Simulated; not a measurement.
In doubt: masses and optical values from hybrid runs of this build are listed as unsure (in some of the runs), which bears on the screening that GW takes from such a start.

Two G0W0 runs on Bi2Te2Se (layers cut from the bulk crystal).

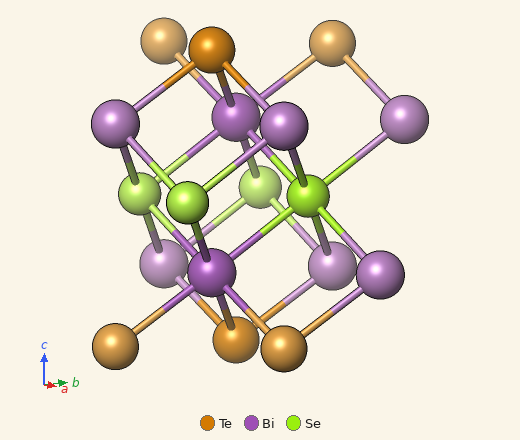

The structure (tellurium orange, bismuth purple, selenium green). Some periodic images of atoms are drawn too.

The cell holds 5 atoms: 2 Te, 2 Bi and 1 Se. Its edges and angles: a = 4.271 Å, b = 4.271 Å, c = 37.700 Å, α = 90.0°, β = 90.0°, γ = 120.0°. It derives from Bi2Te2Se. Vacuum lies along c.

```xyz
5
Lattice="4.2709 0.0000 0.0000 -2.1354 3.6987 0.0000 0.0000 0.0000 37.7000" Properties=species:S:1:pos:R:3
Te    0.0000    1.6244   15.2166
Bi    2.1354    0.3915   16.9996
Se    2.1354    2.8573   18.8500
Bi    0.0000    1.6244   20.7004
Te    2.1354    0.3915   22.4834
```

The structure was relaxed with PBE-D3(BJ). The runs that relaxed it are not among those shown. Spin-orbit coupling is left out unless a run names it.

The first (start HSE06, 6×6×1 mesh, 329 empty bands, screening to 39 eV, PAW set soft_1 files; 4 threads of Intel Xeon 6975P-C (Granite Rapids), shared host) gave, on its mesh: starting gap 1.60 eV, G0W0 gap 1.74 eV, mean of 1 + 4πα/V (set by the cell height) 3.83, 12 min.

**Question.** The second changes start from HSE06 to PBE and frequency model from contour deformation to plasmon pole. What does it give?

It gave: starting gap 1.11 eV, G0W0 gap 1.48 eV, mean of 1 + 4πα/V (set by the cell height) 5.07, 96 s. The G0W0 gap moves by −0.25 eV, −0.48 eV from the start and +0.23 eV from the correction. Σc changes by +0.09 eV at the valence top and +0.01 eV at the conduction bottom, and Σx − Vxc between them by +0.31 eV.

Limits: not at the basis limit; coarse mesh for a sheet; no spin-orbit coupling.

[Paths, hosts, dates, memory and timing lines, banners, echoed tables and standing remarks are left out of the program output.]

[Logs are printed without paths, hosts, clocks, repeated set-up lines and the standing remarks that a program may print on its own settings, such as how far it seeks lower states.]

[Runs of the session that timed out or met a known fault of the program may be left out.]

[Cells called generated may have been cut or substituted from an entry of the Crystallography Open Database or the Materials Project.]

[Hosts, paths, dates, database ids (printed as entryN), source tags and the programs' standing remarks are cut or masked in the printed files.]
